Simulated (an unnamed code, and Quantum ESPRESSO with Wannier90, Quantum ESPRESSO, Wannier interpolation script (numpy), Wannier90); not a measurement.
# HfPd in the unnamed code and in Quantum ESPRESSO with Wannier90

Aim: run one cell of HfPd through two programs and see how far the Hall conductivities agree.

Main program and level: unnamed code, and Quantum ESPRESSO with Wannier90; PBE, plane waves, spinors with spin–orbit coupling; Wannier interpolation.

In doubt: a PseudoDojo file used here is known to give poor structures and forces (steps 5, 6, 7, 8), which bears on pressures, cells, forces and phonons.

**1. The starting structure**

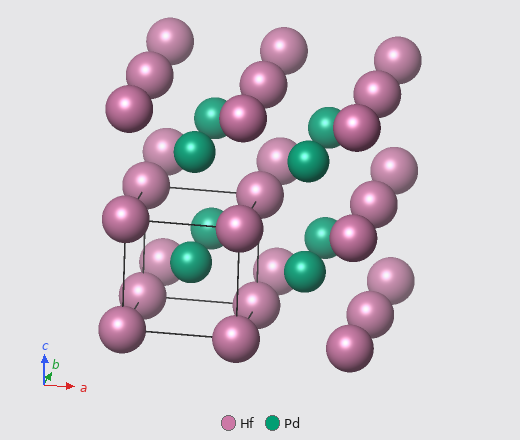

The cell as given, slightly off an axis (hafnium pink, palladium teal). 2×2×2 cells are drawn. Some periodic images of atoms are drawn too.

Coordinates:

```cif
data_structure
_symmetry_space_group_name_H-M 'Pm-3m'
_symmetry_Int_Tables_number 221
_cell_length_a 3.3056
_cell_length_b 3.3056
_cell_length_c 3.3056
_cell_angle_alpha 90.000
_cell_angle_beta 90.000
_cell_angle_gamma 90.000
_cell_volume 36.12
loop_
_atom_site_label
_atom_site_type_symbol
_atom_site_symmetry_multiplicity
_atom_site_Wyckoff_symbol
_atom_site_fract_x
_atom_site_fract_y
_atom_site_fract_z
_atom_site_occupancy
Hf1 Hf 1 a 0.00000 0.00000 0.00000 1
Pd1 Pd 1 b 0.50000 0.50000 0.50000 1
```

The cell is taken from the Materials Project. The cell comes from a database of computed structures and need not be a phase that has been made.

**2. The state with spin–orbit coupling, the unnamed code**

A spin Hall current needs spin–orbit coupling here, so the states are spinors from the start. The run fixes the density and the energy scale for the windows of the Wannier step. A path through the zone is solved too, as a test for the model.

Input file input.yaml:

```yaml
crystal:
  lattice:
    - [3.30558441, 0.0, 0.0]
    - [0.0, 3.30558441, 0.0]
    - [0.0, 0.0, 3.30558441]
  atoms:
    - { symbol: Hf, position: [0.0, 0.0, 0.0] }
    - { symbol: Pd, position: [0.5, 0.5, 0.5] }
kpoints:
  mp_grid: { grid: [6, 6, 6] }
  band_path:
    path:
      - [0.0, 0.0, 0.0]
      - [0.0, 0.5, 0.0]
      - [0.5, 0.5, 0.0]
      - [0.0, 0.0, 0.0]
      - [0.5, 0.5, 0.5]
      - [0.0, 0.5, 0.0]
    npoints: 15
scf:
  occupations: { method: fermi_dirac, width: 0.05 }
  n_extra_bands: 24
  max_iter: 120
hamiltonian:
  xc: pbe
magnetization:
  noncollinear: true
  spin_orbit: true
output:
  write_bands: true
  eigenvalues: true
checkpoint:
  write: ck
```

Launch:

```bash
> dft run input.yaml --threads 2 --pin off --max-ram 6144MiB --backend cpu --events-out ev --progress --plain --runs-dir out
```

Numbers of over 12 decimals in the logs are rounded to 6 here.

The log of the run:

```text
scf.n_extra_bands = 24 over 44 filled bands (N_el = 44.0): the run solves 68 bands
Engine: dft, aarch64-unknown-linux-gnu
Pseudopotentials: kind: paw_fr
Pseudopotential: Hf, paw_fr, valence charge 26, recommended cutoff 420 eV (normal), Hf.paw#standard-fr
Pseudopotential: Pd, paw_fr, valence charge 18, recommended cutoff 420 eV (normal), Pd.paw#standard-fr
Functional definition: PBE
[...]
k-point 0: bands = [... 40 lower, 18.0219, 18.0219, 21.9001, 21.9001, 21.9001, 21.9001, 25.5112, 25.5112, ... 20 higher]
  k-point 1: bands = [... 40 lower, 18.0354, 18.0354, 21.5301, 21.5301, 21.9604, 21.9604, 24.0624, 24.0624, ... 20 higher]
  k-point 2: bands = [... 40 lower, 18.1544, 18.1544, 20.7062, 20.7062, 21.2102, 21.2102, 22.6237, 22.6237, ... 20 higher]
  k-point 19: bands = [... 40 lower, 18.9551, 18.9551, 19.0208, 19.0208, 19.0208, 19.0208, 25.9812, 25.9812, ... 20 higher]
[key lines of the parts left out:]
SCF converged after 10 iterations
Magnetization: |M| = 0.0000 μB,  M = (+0.0000, +0.0000, +0.0000) μB
Free energy (F): -22716.075799 eV
Fermi energy:    21.162381 eV
```

It took 15 s on 2 threads of Arm Neoverse V2, shared host; peak memory 0.51 GiB.

Numbers from this step:

| Item | Value |
| --- | --- |
| Fermi energy | 21.16 eV |

The run, held to time reversal, converged; its Fermi energy lies at 21.16 eV on this program's zero.

**3. Wannier functions**

The dense sums are done on a tight-binding model made from this coarse mesh. The frozen window covers the Fermi energy, where the model has to be best; the outer window reaches high to give the trial orbitals states to project on.

Trial orbitals: Hf 6s, Hf 6p, Hf 5d, Pd 5s, Pd 5p and Pd 4d (36 spinor functions). The windows are counted from the Fermi energy of the run before: outer to 36.1 eV above it, frozen to 3.0 eV.

input.yaml, the sections that differ from step 2:

```yaml
kpoints:
  mp_grid: { grid: [6, 6, 6] }
checkpoint:
  read: ck
output:
  wannier:
    kmesh: [4, 4, 4]
    projections:
      - { species: Hf, l: s, shell: 6 }
      - { species: Hf, l: p, shell: 6 }
      - { species: Hf, l: d, shell: 5 }
      - { species: Pd, l: s, shell: 5 }
      - { species: Pd, l: p, shell: 5 }
      - { species: Pd, l: d, shell: 4 }
    seedname: w
    disentanglement: { window: [12.97, 57.3], frozen_window: [12.97, 24.16] }
# crystal, scf, hamiltonian, magnetization: as in step 2
```

The log of the run:

```text
Hf: the file doesn't list 6p, so it is added from the neutral free atom; the dataset's partial waves leave at most 7.4e-4 of an orbital's norm unspanned inside its sphere
Pd: the file doesn't list 5s, so it is added from the neutral free atom; the dataset's partial waves leave at most 7.1e-5 of an orbital's norm unspanned inside its sphere
[...]
k-point 0: bands = [... 40 lower, 18.0219, 18.0219, 21.9001, 21.9001, 21.9001, 21.9001, 25.5112, 25.5112, ... 20 higher]
  k-point 1: bands = [... 40 lower, 18.0355, 18.0355, 21.5301, 21.5301, 21.9604, 21.9604, 24.0624, 24.0624, ... 20 higher]
  k-point 2: bands = [... 40 lower, 18.1544, 18.1544, 20.7062, 20.7062, 21.2103, 21.2103, 22.6236, 22.6236, ... 20 higher]
  k-point 19: bands = [... 40 lower, 18.9551, 18.9551, 19.0208, 19.0208, 19.0208, 19.0208, 25.9812, 25.9812, ... 20 higher]
[key lines of the parts left out:]
SCF converged after 2 iterations
Magnetization: |M| = 0.0000 μB,  M = (+0.0000, +0.0000, +0.0000) μB
Free energy (F): -22716.075799 eV
Fermi energy:    21.162393 eV
```

The job ended after 27 s (2 threads; peak memory 0.75 GiB; 51 s of CPU time).

The run warns that some states missed the solver's threshold; the test on the path below shows whether that reached the model.

The run wrote the overlaps, projections and energies for the next step.

**4. Berry-phase sums**

Now the model is summed over the zone. Several meshes show the convergence; the finer ones use the symmetry of the state to skip equivalent points.

A script picks the subspace from the projections, lowers the spread by a short descent, and takes spin and orbital operators from the orthonormalised projections. Pairs of states closer than 0.02 eV are damped in the spin and orbital sums (the key broadening serves the optics alone). Meshes are rounded to multiples of the Wannier mesh, and the results are averaged over the point group, which imposes its zeros and equalities. The tops of the windows are set anew from the energies on the Wannier mesh. 

Input file berry.in:

```
seed = w
model = projections
fermi_energy = 21.16238
temperature = 300
threads = 2
electrons = 14
meshes = 24 24 24  52 52 52  76 76 76
reduce_mesh = true
outer_window = 12.97 55.74
frozen_window = 12.97 24.16
subspace_iterations = 15
spread_steps = 150
start = atomic
broadening = 0.1
bands_file = bands.tsv
path = 0 0 0  0 0.5 0  0.5 0.5 0  0 0 0  0.5 0.5 0.5  0 0.5 0
check_window = 1.5
```

Launch:

```bash
> python berry.py berry.in
```

The log of the run:

```text
Wannier interpolation of Berry-phase quantities

 bands 102, functions 36, k-points 64 (4 4 4), neighbours 6
 states in the outer window: 60 to 70; frozen: 16 to 22
 subspace: Omega_I = 33.4496 A^2 after 15 iterations; least singular value of the projections 4.17e-02; spread descent 41 steps; share on the trial orbitals 0.9886
 total spread 54.1318 A^2
   n      centre (A)                     spread (A^2)
   1    0.0000    0.0000    0.0000     1.7956
   2    0.0000    0.0000    0.0000     1.7956
   3    0.0000    0.0000    0.0000     2.4353
   4    0.0000    0.0000    0.0000     2.4353
   5    0.0000    0.0000    0.0000     2.4353
   6    0.0000    0.0000    0.0000     2.4353
[...]
sums are averaged over 96 operations of the point group (48 with time reversal)
 Fermi level of the model for 14 electrons at 300 K: 21.1826 eV (+20 meV from the typed one)

 bands on the path within 1.5 eV of the Fermi level: miss against the run's own, r.m.s. 29.3 meV, largest 116 meV (776 levels)
 model ready after 9 s

 anomalous Hall conductivity at the Fermi level (S/cm)
   mesh            T = 0: yz          zx          xy    |  T: yz          zx          xy       seconds   points summed
   24   24   24          0.0         0.0         0.0  |         0.0         0.0         0.0      16.1     13824
   52   52   52          0.0         0.0         0.0  |         0.0         0.0         0.0       6.4      5376
   76   76   76          0.0         0.0         0.0  |         0.0         0.0         0.0      16.3     14080
 mesh 24 24 24: spin Hall z:xy x:yz y:zx     347.1     347.1     347.1; orbital    3392.3    3392.3    3392.3; Nernst   0.000   0.000   0.000
 mesh 52 52 52: spin Hall z:xy x:yz y:zx     335.3     335.3     335.3; orbital    3395.3    3395.3    3395.3; Nernst   0.000   0.000   0.000
 mesh 76 76 76: spin Hall z:xy x:yz y:zx     339.7     339.7     339.7; orbital    3385.8    3385.8    3385.8; Nernst   0.000   0.000   0.000
 largest part removed by the averaging on the shifted mesh 24 24 24 (noise of model and mesh): ahc 0, shc 27, ohc 60

 at the Fermi level, T = 300 K: states below 14.001, density of states 1.766 /eV a cell
[...]
plasma energies xx yy zz (eV):    6.134    6.134    6.134
[...]
spin Hall conductivity ((hbar/e) S/cm); rows current, columns field
   x         0.0        0.0        0.0
             0.0        0.0      339.7
             0.0     -339.7        0.0
   y         0.0        0.0     -339.7
             0.0        0.0        0.0
           339.7        0.0        0.0
   z         0.0      339.7        0.0
          -339.7        0.0        0.0
             0.0        0.0        0.0
 orbital (atom-centred) Hall conductivity ((hbar/e) S/cm); rows current, columns field
   x         0.0        0.0        0.0
             0.0        0.0     3385.8
             0.0    -3385.8        0.0
   y         0.0        0.0    -3385.8
             0.0        0.0        0.0
          3385.8        0.0        0.0
   z         0.0     3385.8        0.0
         -3385.8        0.0        0.0
             0.0        0.0        0.0
[...]
done after 48 s
```

Wall time 49 s (2 threads); peak memory 0.36 GiB.

Counting electrons on the dense mesh moves the Fermi energy by +20 meV from the typed one; the mesh and smearing of the self-consistent run and the miss of the model all enter. All sums of the script use the moved value.

The model follows the run's bands within 1.5 eV of the Fermi energy to 29 meV r.m.s. and 116 meV at worst, inside the 50 and 400 meV that were set as limits.

On the meshes from coarse to fine the spin Hall component z:xy at 300 K reads 347, 335 and 340 (hbar/e) S/cm. The last step changes it by about 1 %, so at the Fermi energy the sum has settled for this model.

T = 300 K, mesh [76, 76, 76]. The spin Hall conductivity, z:xy = x:yz = y:zx by shift of the Fermi energy, zero at the neutral filling:

```tsv
shift of the Fermi energy (eV)	spin Hall conductivity, z:xy = x:yz = y:zx ((hbar/e) S/cm)
-1.50	990
-1.25	488
-1.00	280
-0.75	287
-0.50	379
-0.25	404
0.00	340
0.25	168
0.50	-123
0.75	-572
1.00	-520
1.25	-525
1.50	-808
```

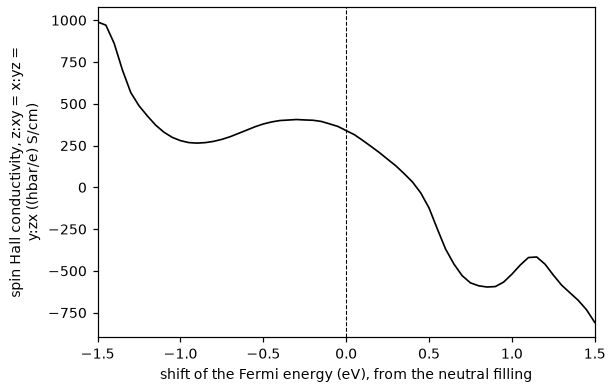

Spin Hall conductivity, z:xy = x:yz = y:zx against shift of the Fermi energy.

**5. SCF on spinors, Quantum ESPRESSO**

The second program starts from the same cell.

Input file scf.in:

```
&control
  calculation = 'scf', prefix = 'w', outdir = './tmp', pseudo_dir = './pseudo'
/
&system
  ibrav = 0, nat = 2, ntyp = 2
  ecutwfc = 70
  occupations = 'smearing', smearing = 'fd', degauss = 0.003675
  nbnd = 55
  noncolin = .true., lspinorb = .true.
/
&electrons
  conv_thr = 1e-09, mixing_beta = 0.4, mixing_mode = 'plain', electron_maxstep = 100
/
CELL_PARAMETERS angstrom
 3.30558441 0.00000000 0.00000000
 0.00000000 3.30558441 0.00000000
 0.00000000 0.00000000 3.30558441
ATOMIC_SPECIES
 Hf 1.0 Hf.upf
 Pd 1.0 Pd.upf
ATOMIC_POSITIONS crystal
 Hf 0.00000000 0.00000000 0.00000000
 Pd 0.50000000 0.50000000 0.50000000
K_POINTS automatic
 6 6 6 0 0 0
```

Launch:

```bash
> OMP_NUM_THREADS=1 mpirun -n 2 pw.x -nk 2 -in scf.in > scf.out
```

The log of the run:

```text
[excerpt: banner, timings and solver notes left out]
Program PWSCF v.7.5 starts
     bravais-lattice index     =            0
     lattice parameter (alat)  =       6.2466  a.u.
     unit-cell volume          =     243.7482 (a.u.)^3
     number of atoms/cell      =            2
     number of atomic types    =            2
     number of electrons       =        30.00
     number of Kohn-Sham states=           55
[...]
Called by electrons:
     Called by c_bands:
     Called by *egterg:
     Called by h_psi:
     General routines
     Parallel routines
=------------------------------------------------------------------------------=
   JOB DONE.
=------------------------------------------------------------------------------=
=------------------------------------------------------------------------------=
   JOB DONE.
=------------------------------------------------------------------------------=
[key lines of the parts left out:]
!    total energy              =    -384.11568971 Ry
the Fermi energy is    17.8967 ev
convergence has been achieved in  12 iterations
```

Numbers from this step:

```
Fermi energy : 17.90 eV
```

The run, held to time reversal, converged; its Fermi energy lies at 17.90 eV on this program's zero.

**6. States on the Wannier mesh**

This interface needs every point of a uniform mesh, without symmetry, and many empty states for the outer window.

Input file nscf.in:

```
&control
  calculation = 'nscf', prefix = 'w', outdir = './tmp', pseudo_dir = './pseudo', verbosity = 'low'
/
&system
  ibrav = 0, nat = 2, ntyp = 2
  ecutwfc = 70
  occupations = 'smearing', smearing = 'fd', degauss = 0.003675
  nbnd = 90
  noncolin = .true., lspinorb = .true.
  nosym = .true., noinv = .true.
/
&electrons
  conv_thr = 1e-09, mixing_beta = 0.4, mixing_mode = 'plain', electron_maxstep = 100, diago_full_acc = .true.
/
CELL_PARAMETERS angstrom
 3.30558441 0.00000000 0.00000000
 0.00000000 3.30558441 0.00000000
 0.00000000 0.00000000 3.30558441
ATOMIC_SPECIES
 Hf 1.0 Hf.upf
 Pd 1.0 Pd.upf
ATOMIC_POSITIONS crystal
 Hf 0.00000000 0.00000000 0.00000000
 Pd 0.50000000 0.50000000 0.50000000
K_POINTS crystal
64
 0.0000000000 0.0000000000 0.0000000000 0.01562500
 0.0000000000 0.0000000000 0.2500000000 0.01562500
 0.0000000000 0.0000000000 0.5000000000 0.01562500
 ... (the rest of the uniform mesh)
```

Launch:

```bash
> OMP_NUM_THREADS=1 mpirun -n 2 pw.x -nk 2 -in nscf.in > nscf.out
```

The log of the run:

```text
[excerpt: banner, timings and solver notes left out]
[banner, memory and clock lines left out]
     bravais-lattice index     =            0
     lattice parameter (alat)  =       6.2466  a.u.
     unit-cell volume          =     243.7482 (a.u.)^3
     number of atoms/cell      =            2
     number of atomic types    =            2
     number of electrons       =        30.00
     number of Kohn-Sham states=           90
     kinetic-energy cutoff     =      70.0000  Ry
     charge density cutoff     =     280.0000  Ry
[...]
37.3673  37.3673  43.7241  43.7241  44.0064  44.0064  44.0696  44.0696
    44.4801  44.4801  44.6431  44.6431  44.7541  44.7541  46.2649  46.2649
    50.2210  50.2210  50.2753  50.2753  53.7916  53.7916  53.8929  53.8929
    54.9760  54.9760  57.3395  57.3395  57.9952  57.9952  58.1232  58.1232
    58.2770  58.2770
     the Fermi energy is    18.0936 ev
     (compare with:    17.8967 eV, computed in scf)
     XML data file, pseudopotentials, collected wavefunctions
```

**7. The interface to Wannier90**

Overlaps between neighbouring points give spreads and the position operator; the spin matrices serve the spin current.

Input file pw2wan.in:

```
&inputpp
  outdir = './tmp', prefix = 'w', seedname = 'w'
  write_mmn = .true., write_amn = .true., write_spn = .true., spn_formatted = .true.
/
```

Launch:

```bash
> OMP_NUM_THREADS=1 mpirun -n 2 pw2wannier90.x -in pw2wan.in > pw2wannier90.out
```

The log of the run:

```text
[excerpt: banner, timings and solver notes left out]
[banner, memory and clock lines left out]
     Reading nscf_save data
     ./tmp/w.save/
     IMPORTANT: XC functional enforced from input :
     Exchange-correlation= PBE
                           (   1   4   3   4   0   0   0)
     Any further DFT definition will be discarded
     Please, verify this is what you really want
     Reading collected, re-writing distributed wavefunctions
      Spin CASE ( non-collinear )
  Wannier mode is: standalone
  -----------------
  *** Reading nnkp
  -----------------
[...]
0.000000    0.000000    0.000000  1  1  1    1.000000
[... cut ...]
  *** Compute  A projections
  Number of local k points =       64
  AMN calculated
  ---------------
  *** Compute  M
  ---------------
  Number of local k points =       64
  MMN calculated
  ------------------
  *** Compute  Spin
  ------------------
  Number of local k points =       64
  SPIN calculated
  *** Orbital terms are not computed
  *** SHC terms are not computed
  ----------------
  *** Write bands
  ----------------
  *** Plot info is not printed
  *** Parity info is not printed
  ------------
  *** Stop pp
  ------------
     Internal routines:
     Internal routines:
```

**8. Wannier90**

Wannier90 first disentangles the subspace, then fixes the gauge.

Input file w.win:

```
num_wann = 36
num_bands = 74
exclude_bands = 1-16
dis_win_max = 56.3
dis_froz_max = 20.9
dis_num_iter = 200
dis_conv_tol = 1e-7
dis_mix_ratio = 0.8
num_iter = 200
conv_tol = 1e-6
conv_window = 4
num_print_cycles = 50
guiding_centres = true
spinors = true
spn_formatted = true
write_u_matrices = true
begin projections
f=0.000000,0.000000,0.000000:s;p;d
f=0.500000,0.500000,0.500000:s;p;d
end projections
begin unit_cell_cart
ang
 3.30558441 0.00000000 0.00000000
 0.00000000 3.30558441 0.00000000
 0.00000000 0.00000000 3.30558441
end unit_cell_cart
begin atoms_frac
Hf 0.00000000 0.00000000 0.00000000
Pd 0.50000000 0.50000000 0.50000000
end atoms_frac
mp_grid = 4 4 4
begin kpoints
 0.0000000000 0.0000000000 0.0000000000
 0.0000000000 0.0000000000 0.2500000000
 0.0000000000 0.0000000000 0.5000000000
 ... (the rest of the uniform mesh)
end kpoints
```

Launch:

```bash
> OMP_NUM_THREADS=1 mpirun -n 2 wannier90.x w > wannier90.out
```

The log of the run:

```text
[excerpt: banners, tables of k-points and intermediate centres left out]
                                    SYSTEM
                                    ------
                              Lattice Vectors (Ang)
                    a_1     3.305584   0.000000   0.000000
                    a_2     0.000000   3.305584   0.000000
                    a_3     0.000000   0.000000   3.305584
                   Unit Cell Volume:      36.11975  (Ang^3)
                        Reciprocal-Space Vectors (Ang^-1)
                    b_1     1.900779   0.000000   0.000000
[...]
 All done: wannier90 exiting
```

This step gave:

```
gauge-invariant spread : 32.05 Å²
diagonal spread        : 0.002119 Å²
off-diagonal spread    : 6.652 Å²
total spread           : 38.71 Å²
```

Interpolated by postw90 (geninterp) along a path through the zone, the model misses the run's bands near the Fermi energy by 19 meV r.m.s. (88 meV at most).

(Continued in part 2 of 2.)

[Logs and program files are shortened in this print: banners, set-up blocks, solver, clock and traceback lines can be left out without a mark of their own.]

[Logs are printed without paths, hosts, clocks, repeated set-up lines and the standing remarks that a program may print on its own settings, such as how far it seeks lower states.]

[Hosts, paths, dates, database ids (printed as entryN), source tags and the programs' standing remarks are cut or masked in the printed files.]

[Where a cell is said to come from a database of computed structures, the database is the Materials Project.]

[Lattice constants of own cells that a recipe calls measured were typed without a cited source.]
